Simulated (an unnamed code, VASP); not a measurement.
# ZnS (Sphalerite): VASP beside the unnamed code

Aim: how closely do two programs agree when they are given the same cell, functional and k mesh?

Calculated with the unnamed code; plane waves, with VASP 6.6.1 beside it; relaxation of cell and atoms at r2SCAN.

**1. The structure**

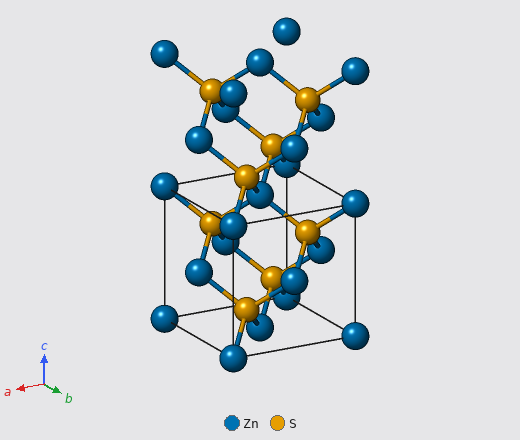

The cell as given, from a free direction (zinc blue, sulfur orange). 1×1×2 cells are drawn. This picture shows the conventional cell, with its axes. Bonds to atoms that aren't drawn are left out. Some periodic images of atoms are drawn too.

As a file:

```cif
data_structure
_symmetry_space_group_name_H-M 'F-43m'
_symmetry_Int_Tables_number 216
_cell_length_a 5.3804
_cell_length_b 5.3804
_cell_length_c 5.3804
_cell_angle_alpha 90.000
_cell_angle_beta 90.000
_cell_angle_gamma 90.000
_cell_volume 155.76
loop_
_atom_site_label
_atom_site_type_symbol
_atom_site_symmetry_multiplicity
_atom_site_Wyckoff_symbol
_atom_site_fract_x
_atom_site_fract_y
_atom_site_fract_z
_atom_site_occupancy
Zn1 Zn 4 a 0.00000 0.00000 0.00000 1
S1 S 4 c 0.25000 0.25000 0.25000 1
```

**2. The unnamed code: relaxation of cell and atoms, r2SCAN**

The unnamed code runs on its default PAW (the set named soft_2) files.

The relaxed volume is the usual yardstick between codes: its relative difference is about their pressure difference at one cell divided by the bulk modulus.

input.yaml reads:

```yaml
crystal:
  lattice:
    - [0.0, 2.6901991913, 2.6901991913]
    - [2.6901991913, 0.0, 2.6901991913]
    - [2.6901991913, 2.6901991913, 0.0]
  atoms:
    - { symbol: Zn, position: [0.0, 0.0, 0.0] }
    - { symbol: S, position: [0.75, 0.75, 0.75] }
hamiltonian:
  xc: r2scan
  pseudopotentials: { kind: paw }
kpoints:
  mp_grid: { grid: [8, 8, 8] }
scf:
  occupations: { method: gaussian, width: 0.03 }
relax:
  f_tol: 0.01
  max_steps: 60
  cell: { stress_tol: 0.05 }
output:
  forces: true
  stress: true
```

The run is started by

```console
$ dft run input.yaml --threads 4 --pin off --max-ram 9216MiB --backend cpu --events-out ev --progress --plain --runs-dir out
```

Numbers of over 12 decimals in the logs are rounded to 6 here.

Log:

```text
Engine: dft, aarch64-unknown-linux-gnu
Pseudopotentials: kind: paw
Pseudopotential: Zn, paw, valence charge 12, recommended cutoff 500 eV (meta_gga), Zn.paw
Pseudopotential: S, paw, valence charge 6, recommended cutoff 500 eV (meta_gga), S.paw
Functional definition: r2SCAN
  parameter k0 = 0.174
  parameter k1 = 0.065
  parameter a1 = 4.9479
  exchange = r2scan_x(k0 = k0, k1 = k1, a1 = a1)
  correlation = r2scan_c
Crystal: 2 atoms, lattice volume = 38.939 Å³
Basis set: ecut = 500 eV, 965 PW (Γ), exchange–correlation on 120×120×120 points (64 copies of the dense FFT grid, shifted against one another)
Bands: 13, of which v1, the nominal top of the filled ones, is band 9 counted from 1 (8 counted from 0)
Symmetry: 24 space group operations
Space group: F-43m (ITA 216), of the structure as read, at distance tolerance 3.4e-5 Å
k-points: 29 of 512 (time reversal used)
Non-local potential: Zn, projectors of the file, l = 0: 2, l = 1: 2, l = 2: 3, l = 3: 1
Non-local potential: S, projectors of the file, l = 0: 2, l = 1: 2, l = 2: 2
PAW form: soft (Blöchl's): semilocal exchange-correlation on the pseudo side does not see the compensation charge
PAW frozen core: Zn, regenerated for the run's functional (the file was generated under x = pbe(κ = 0.804, μ = 0.219515), c = pbe(β = 0.066725))
PAW frozen core: S, regenerated for the run's functional (the file was generated under x = pbe(κ = 0.804, μ = 0.219515), c = pbe(β = 0.066725))
PAW one-centre angular grid: Zn, 590 points (default); XC on 261 of its mesh's 2673 points in the sphere
PAW one-centre angular grid: S, 302 points (default); XC on 160 Gauss nodes
Initial density: superposition of atomic densities (neutral atoms: chi_scale 0, normalization atom), corrected by the library's trained network
Initial wavefunctions: pseudopotential atomic-orbital guess
Functional: x = r2scan, c = r2scan; τ floored in thin density (d = 2e-4 eV/Å³)
SCF iter   1: F=—  HF=-4233.451983 eV  |F-HF|=—  |Δ(HF+E_count)|=         —  Δρ=1.56e-2  dr2=4.71e-2  dr2_τ=6.75e-3  ethr=1.77e-3  ⟨swp⟩=6.0  Hψ=2355  notcnv=0
preconditioner: auto → none  [insulator: Δε(μ)=2.709 eV  Ē_g=13.113 eV  σ=0.030 eV  W_gap=1.00  n_scr=14 (ndim 8)  ℏωp=25.2 eV  f_vac=0.026  D(μ)=0.00/eV (n_scr^D=0)  ε∞_Penn≈4.7]
SCF iter   2: F=—  HF=-4233.455002 eV  |F-HF|=—  |Δ(HF+E_count)|=   3.02e-3  Δρ=4.70e-3  dr2=8.53e-3  dr2_τ=3.55e-4  ethr=2.62e-4  ⟨swp⟩=2.6  Hψ=988  notcnv=0
SCF iter   3: F=—  HF=-4233.449727 eV  |F-HF|=—  |Δ(HF+E_count)|=   5.28e-3  Δρ=2.92e-3  dr2=1.36e-3  dr2_τ=8.43e-6  ethr=4.74e-5  ⟨swp⟩=2.1  Hψ=729  notcnv=0
SCF iter   4: F=—  HF=-4233.450058 eV  |F-HF|=—  |Δ(HF+E_count)|=   3.31e-4  Δρ=2.77e-4  dr2=4.69e-5  dr2_τ=2.51e-6  ethr=7.58e-6  ⟨swp⟩=2.2  Hψ=878  notcnv=0
SCF iter   5: F=—  HF=-4233.450042 eV  |F-HF|=—  |Δ(HF+E_count)|=   1.66e-5  Δρ=1.29e-4  dr2=5.94e-6  dr2_τ=7.49e-8  ethr=2.60e-7  ⟨swp⟩=2.0  Hψ=450  notcnv=0
SCF iter   6: F=-4233.450041 eV  HF=-4233.450041 eV  |F-HF|=7.53e-9  |Δ(HF+E_count)|=   7.26e-7  Δρ=7.58e-6  dr2=1.39e-8  dr2_τ=1.83e-9  ethr=5.56e-10  ⟨swp⟩=3.7  Hψ=1672  notcnv=0
SCF 1 converged in 6 iterations: F = -4233.450041 eV  dr2 = 1.39e-8
  greatest PAW one-centre occupation: 0.983 electrons in one spin orbital (limit 2), on the Zn atom at site 0 (counted from 0), in its partial waves of l = 2
relax step   1: F+E_penalty+E_count = -4233.45004108 eV  Δ(F+E_penalty+E_count) = +0.000e0 eV  max|allowed force component| = 1.573e-16 eV/Å  Δτ_max = 0.0000 Å  P = +0.386 GPa  Ω = 38.939 Å³  (6 SCF iters, dr2 threshold 1.00e-7 eV, accepted)
[...]
relax step   2: F+E_penalty+E_count = -4233.45020470 eV  Δ(F+E_penalty+E_count) = -1.636e-4 eV  max|allowed force component| = 7.401e-17 eV/Å  Δτ_max = 0.0000 Å  P = +0.155 GPa  Ω = 39.051 Å³  energy of the carried Pulay correction = -2.569e-5 eV  (3 SCF iters, dr2 threshold 2.00e-7 eV, accepted)
[...]
relax step   3: F+E_penalty+E_count = -4233.45022470 eV  Δ(F+E_penalty+E_count) = -2.000e-5 eV  max|allowed force component| = 7.286e-17 eV/Å  Δτ_max = 0.0000 Å  P = +0.003 GPa  Ω = 39.127 Å³  energy of the carried Pulay correction = -4.298e-5 eV  (4 SCF iters, dr2 threshold 6.00e-8 eV, accepted)
[...]
relax step   4: F+E_penalty+E_count = -4233.45025765 eV  Δ(F+E_penalty+E_count) = -3.295e-5 eV  max|allowed force component| = 6.014e-17 eV/Å  Δτ_max = 0.0000 Å  P = +0.003 GPa  Ω = 39.127 Å³  stress off target by 3.46e-3 GPa  SCF on the basis re-selected at this cell (its energy is not comparable with the rows above)  (5 SCF iters)
basis re-selected at this cell: Δ(F+E_penalty+E_count) = -3.295e-5 eV, ΔP = +0.001 GPa vs the last step (what re-selecting the basis moved, of the pressure what is left beyond the Pulay correction that the steps carried, after the strain that the cell walked since its last selection, with what the two solves' SCF thresholds leave and, on support functions, any second-order correction that the steps lacked; it is no m [...]
SCF converged after 5 iterations
Free energy (F): -4233.450258 eV
Harris-Foulkes:  -4233.450258 eV  (|F-HF|=0.00e0)
Internal energy: -4233.450258 eV  (E = F + TS)
E sigma→0 (E₀):  -4233.450258 eV
Fermi energy:    6.969864 eV
--- Per-component energies (eV) ---
  E_band       = -1.102740
  E_kinetic    = 237.561132
  E_local      = -2041.140132  (includes V_loc(G=0)·N_el)
  E_nonlocal   = 646.587495
  E_hartree    = 856.384869
  E_xc         = -215.802358
  E_vxc        = -148.249131  (∫ρ·V_xc dr)
  E_paw        = -2459.888806  (= ΣΔE_a)
  E_vpaw       = -415.967879  (= ΣTr[D̂ρ^β])
  E_aug_tail   = -0.000075  (compensation charges beyond the density's cutoff)
  E_vtau       = 7.336104  (kinetic-family band-sum trace: ∫τ·v_τ [+ j·A + Jᵃ·Aᵃ] dr)
  E_ewald      = -1256.859998
  E_core_change = -0.292385  (= ΣΔE_core)
  E_smearing   = -0.000000  (= −TS)
  E_closure    = 0.000000  (closes the sum)
  Σ components = -4233.450258   (vs F -4233.450258, Δ=0.00e0)
--- Forces (eV/Å), atoms counted from 1 ---
  atom   1  Zn     0.00000000     0.00000000     0.00000000
  atom   2  S      0.00000000    -0.00000000    -0.00000000
  max |Σ_I F_I| component: 1.85e-17 eV/Å
--- Stress (GPa, compression-positive) ---
        0.003462      -0.000000      -0.000000
        0.000000       0.003462       0.000000
       -0.000000       0.000000       0.003462
  P = ⅓ Tr σ = 0.0035 GPa (0.035 kbar)
--- Relaxed structure (3 steps of the walk, 3 accepted, 1 SCFs on fresh bases) ---
  F+E_penalty+E_count = -4233.45025765 eV   max|allowed force component| = 6.014e-17 eV/Å   (the final SCF, on the basis selected at the relaxed cell)
  cell:  # Å, volume = 39.1267 Å³
    - [0, 2.694517, 2.694517]
    - [2.694517, 0, 2.694517]
    - [2.694517, 2.694517, 0]
  atoms:
    - { symbol: Zn, position: [0, 0, 0] }
    - { symbol: S, position: [0.75, 0.75, 0.75] }
```

Elapsed: 3.6 s, on 4 threads of Arm Neoverse V1, shared host; peak memory 0.45 GiB; 13 s of CPU time.

**3. VASP: relaxation of cell and atoms, r2SCAN**

The same cell, functional, mesh and smearing now go to VASP, with its own data sets and cutoff.

Lines of VASP's logs that name or quote its potential files are left out.

INCAR reads:

```
SYSTEM = ZnS
PREC = Accurate
ENCUT = 500
EDIFF = 1E-07
NELM = 100
ISMEAR = 0
SIGMA = 0.03
LREAL = .FALSE.
ALGO = Normal
METAGGA = R2SCAN
LASPH = .TRUE.
NBANDS = 15
LORBIT = 11
LWAVE = .FALSE.
LCHARG = .FALSE.
KPAR = 4
IBRION = 2
NSW = 50
ISIF = 3
EDIFFG = -0.002
```

POSCAR reads:

```
ZnS
1.0
    0.0000000000      2.6901991913      2.6901991913
    2.6901991913      0.0000000000      2.6901991913
    2.6901991913      2.6901991913      0.0000000000
Zn S
1 1
Direct
    0.0000000000      0.0000000000      0.0000000000
    0.7500000000      0.7500000000      0.7500000000
```

KPOINTS reads:

```
Automatic mesh
0
Gamma
8 8 8
0 0 0
```

Potentials, in the order of the species: Zn and S (PBE family, release 64).

The run is started by

```console
$ mpirun -np 4 vasp_std
```

Log:

```text
[banner, memory and clock lines left out]
running    4 mpi-ranks, on    1 nodes
 distrk:  each k-point on    1 cores,    4 groups
 distr:  one band on    1 cores,    1 groups

 POSCAR found type information on POSCAR ZnS
 POSCAR found :  2 types and       2 ions
|                                                                             |
|               ----> ADVICE to this user running VASP <----                  |
|                                                                             |
|     You enforced a specific xc type in the INCAR file but a different       |
|     [... a line on the potential file left out ...]
|     I HOPE YOU KNOW WHAT YOU ARE DOING!                                     |
|                                                                             |

 LDA part: xc-table for (None), standard interpolation
 POSCAR, INCAR and KPOINTS ok, starting setup
 FFT: planning ... GRIDC
 FFT: planning ... GRID_SOFT
 FFT: planning ... GRID
 WAVECAR not read
 entering main loop
       N       E                     dE             d eps       ncg     rms          rms(c)
DAV:   1     0.752979543734E+02    0.75298E+02   -0.91454E+03   870   0.142E+03
DAV:   2    -0.161837822188E+02   -0.91482E+02   -0.86761E+02   954   0.271E+02
DAV:   3    -0.218786833134E+02   -0.56949E+01   -0.56697E+01  1087   0.676E+01
DAV:   4    -0.219342181540E+02   -0.55535E-01   -0.55523E-01  1045   0.699E+00
DAV:   5    -0.219348530991E+02   -0.63495E-03   -0.63493E-03  1136   0.715E-01    0.728E+00
DAV:   6    -0.188788732913E+02    0.30560E+01   -0.15416E+00   947   0.400E+01    0.649E+00
DAV:   7    -0.188485358282E+02    0.30337E-01   -0.43995E-01  1087   0.112E+01    0.375E+00
DAV:   8    -0.188640703440E+02   -0.15535E-01   -0.32475E-02   954   0.179E+00    0.118E+00
DAV:   9    -0.188656128188E+02   -0.15425E-02   -0.31162E-03  1130   0.133E+00    0.102E-01
DAV:  10    -0.188657247161E+02   -0.11190E-03   -0.86447E-04   975   0.320E-01    0.723E-02
DAV:  11    -0.188657676067E+02   -0.42891E-04   -0.20561E-04  1172   0.389E-01    0.264E-02
DAV:  12    -0.188657702639E+02   -0.26572E-05   -0.60455E-05  1080   0.205E-01    0.109E-02
DAV:  13    -0.188657713043E+02   -0.10404E-05   -0.61687E-06  1144   0.524E-02    0.489E-03
DAV:  14    -0.188657748084E+02   -0.35041E-05   -0.14309E-06  1024   0.110E-02    0.152E-03
DAV:  15    -0.188657750102E+02   -0.20177E-06   -0.47307E-08   540   0.247E-03    0.114E-03
DAV:  16    -0.188657752102E+02   -0.20000E-06   -0.11873E-08   470   0.143E-03    0.233E-04
DAV:  17    -0.188657752873E+02   -0.77148E-07   -0.21154E-09   477   0.517E-04
   1 F= -.18865775E+02 E0= -.18865775E+02  d E =-.188658E+02
[...]
2 F= -.18865843E+02 E0= -.18865843E+02  d E =-.681996E-04
[...]
3 F= -.18865929E+02 E0= -.18865929E+02  d E =-.153457E-03
 curvature:  -0.16 expect dE=-0.941E-05 dE for cont linesearch -0.941E-05
 ZBRENT: interpolating
 opt :   0.7089  next Energy=   -18.865950 (dE=-0.175E-03)
 bond charge predicted
       N       E                     dE             d eps       ncg     rms          rms(c)
DAV:   1    -0.188663514744E+02   -0.42269E-03   -0.46196E-03  1045   0.152E+00    0.146E-01
DAV:   2    -0.188659542350E+02    0.39724E-03   -0.96879E-04  1073   0.943E-01    0.589E-02
DAV:   3    -0.188659226603E+02    0.31575E-04   -0.34157E-05  1010   0.529E-02    0.270E-02
DAV:   4    -0.188659176080E+02    0.50523E-05   -0.51209E-06  1151   0.283E-02    0.125E-02
DAV:   5    -0.188659217554E+02   -0.41474E-05   -0.19734E-06  1268   0.198E-02    0.244E-03
DAV:   6    -0.188659223211E+02   -0.56569E-06   -0.50936E-07   891   0.664E-03    0.120E-03
DAV:   7    -0.188659221144E+02    0.20667E-06   -0.11416E-08   456   0.204E-03    0.461E-04
DAV:   8    -0.188659220746E+02    0.39852E-07   -0.64423E-09   435   0.891E-04
   4 F= -.18865922E+02 E0= -.18865922E+02  d E =-.146787E-03
 curvature:  -0.36 expect dE=-0.296E-07 dE for cont linesearch -0.296E-07
 trial: gam=-0.01073 g(F)=  0.319E-43 g(S)=  0.821E-07 ort = 0.757E-05 (trialstep = 0.942E+00)
 search vector abs. value=  0.110E-09
 reached required accuracy - stopping structural energy minimisation
```

From OUTCAR (step 3):

```text
ion  position               nearest neighbor table
   1  0.000  0.000  0.000-   2 2.33   2 2.33   2 2.33   2 2.33
   2  0.750  0.750  0.750-   1 2.33   1 2.33   1 2.33   1 2.33

  LATTYP: Found a face centered cubic cell.
 ALAT       =     5.3803983826

 Subroutine GETGRP returns: Found 24 space group operations
 (whereof 24 operations were pure point group operations)

The static configuration has the point symmetry T_d .

 Found     29 irreducible k-points:

   k-points           NKPTS =     29   k-points in BZ     NKDIM =     29   number of bands    NBANDS=     15

   dimension x,y,z NGX =    28 NGY =   28 NGZ =   28
   dimension x,y,z NGXF=    56 NGYF=   56 NGZF=   56

   ENCUT  =  500.0 eV  36.75 Ry    6.06 a.u.   6.94  6.94  6.94*2*pi/ulx,y,z

   NELECT =      18.0000    total number of electrons

 k-points in reciprocal lattice and weights: Automatic mesh
   0.00000000  0.00000000  0.00000000       0.002
   0.12500000  0.00000000  0.00000000       0.016
   0.25000000  0.00000000  0.00000000       0.016
   0.37500000  0.00000000  0.00000000       0.016
   0.50000000  0.00000000  0.00000000       0.008
   0.12500000  0.12500000  0.00000000       0.012
   0.25000000  0.12500000  0.00000000       0.047
   0.37500000  0.12500000  0.00000000       0.047
   0.50000000  0.12500000  0.00000000       0.047
[...]
-0.37500000  0.50000000  0.12500000       0.023
  -0.25000000  0.50000000  0.25000000       0.012

 average (electrostatic) potential at core
       1 -41.7221       2 -91.5490

 E-fermi :   2.0891

 k-point     1 :       0.0000    0.0000    0.0000
  band No.  band energies     occupation
    ...
      5      -4.0685      2.00000
      6      -4.0685      2.00000
      7       1.9072      2.00000
      8       1.9072      2.00000
      9       1.9072      2.00000
     10       4.6197      0.00000
     11       8.8034      0.00000
     12       8.8036      0.00000
     13       8.8036      0.00000
     14      14.2206      0.00000
    ...

 k-point     2 :       0.1250    0.0000    0.0000
  band No.  band energies     occupation
    ...
      5      -4.0701      2.00000
      6      -4.0701      2.00000
      7       0.8152      2.00000
      8       1.7550      2.00000
      9       1.7550      2.00000
     10       5.4097      0.00000
     11       8.7079      0.00000
     12       9.0687      0.00000
     13       9.0688      0.00000
     14      13.6068      0.00000
    ...

 k-point     3 :       0.2500    0.0000    0.0000
  band No.  band energies     occupation
    ...
      5      -4.0669      2.00000
      6      -4.0669      2.00000
      7      -0.9621      2.00000
      8       1.4220      2.00000
      9       1.4220      2.00000
     10       5.9416      0.00000
     11       9.3953      0.00000
     12       9.4402      0.00000
     13       9.4404      0.00000
     14      13.4167      0.00000
    ...

  Total        0.0010651      0.0010651      0.0010651      0.0000000      0.0000000      0.0000000
  in kB        0.0436029      0.0436029      0.0436029      0.0000000      0.0000000      0.0000000
  external PRESSURE =       0.0436029 kB  Pullay stress =       0.0000000 kB

  energy-cutoff  :      500.00
  volume of cell :       39.14
      direct lattice vectors                 reciprocal lattice vectors
    -0.000000000  2.694714702  2.694714702    -0.185548399  0.185548399  0.185548399
     2.694714702 -0.000000000  2.694714702     0.185548399 -0.185548399  0.185548399
     2.694714702  2.694714702  0.000000000     0.185548399  0.185548399 -0.185548399

 POSITION                                       TOTAL-FORCE (eV/Angst)
 -----------------------------------------------------------------------------------
      5.38943      2.69471      2.69471        -0.000000      0.000000     -0.000000
      4.04207      4.04207      4.04207         0.000000     -0.000000      0.000000
 -----------------------------------------------------------------------------------
    total drift:                               -0.000011     -0.000011     -0.000011

  FREE ENERGIE OF THE ION-ELECTRON SYSTEM (eV)
  ---------------------------------------------------
  free  energy   TOTEN  =       -18.8659220746 eV

  energy  without entropy=      -18.8659220746  energy(sigma->0) =      -18.86592207

 reached required accuracy - stopping structural energy minimisation

 total charge
# of ion       s       p       d       tot
------------------------------------------
    1        0.503   0.481   9.818  10.802
    2        1.302   2.469   0.000   3.772
--------------------------------------------------
tot          1.805   2.950   9.818  14.574

[... 3 further parts left out ...]
```

CONTCAR:

```
ZnS
   1.00000000000000
    -0.0000000000000000    2.6947147020357614    2.6947147020357614
     2.6947147020357614   -0.0000000000000000    2.6947147020357614
     2.6947147020357614    2.6947147020357614    0.0000000000000000
  Zn              S
     1     1
Direct
     0.0000000000000000    1.0000000000000000    1.0000000000000000
     0.7500000000000000    0.7500000000000000    0.7500000000000000
```

**4. Differences**

Known differences besides the PAW data sets themselves: VASP keeps PBE cores, the unnamed code makes them for the functional; both relaxations stop at a tolerance, which leaves soft axes loose, and VASP keeps its plane-wave basis; the unnamed code adds a Pulay correction to the stress that steers its cell, VASP none. Total energies have different zeros and are not compared.

Both answers:

```tsv
quantity	unnamed code	VASP	difference
volume (Å³)	39.13	39.14	-0.02 %
edge a after relaxation, in the typed setting (Å)	3.811	3.811	-0.01 %
```

The walks stopped with 0.00 GPa left in the unnamed code and 0.00 GPa in VASP; each walk ends within a tolerance, so the volume difference is uncertain by about these residues over the bulk modulus, most in soft cells.

**5. Summary of results**

```
difference in volume (relaxation of cell and atoms, r2SCAN) : -0.022 %
```

The difference in volume is -0.022 % (relaxation of cell and atoms, r2SCAN), within the 1.2 % picked in this series as the mark of a large difference, as far as the stopping tolerances let one tell. Differences of this kind measure data sets and numerical settings, not the functional's error against experiment.

[Lines on the potential files, build, host, timing and source positions are cut from VASP's logs without a mark.]

[Logs are printed without paths, hosts, clocks, repeated set-up lines and the standing remarks that a program may print on its own settings, such as how far it seeks lower states.]

[Hosts, paths, dates, database ids (printed as entryN), source tags and the programs' standing remarks are cut or masked in the printed files.]
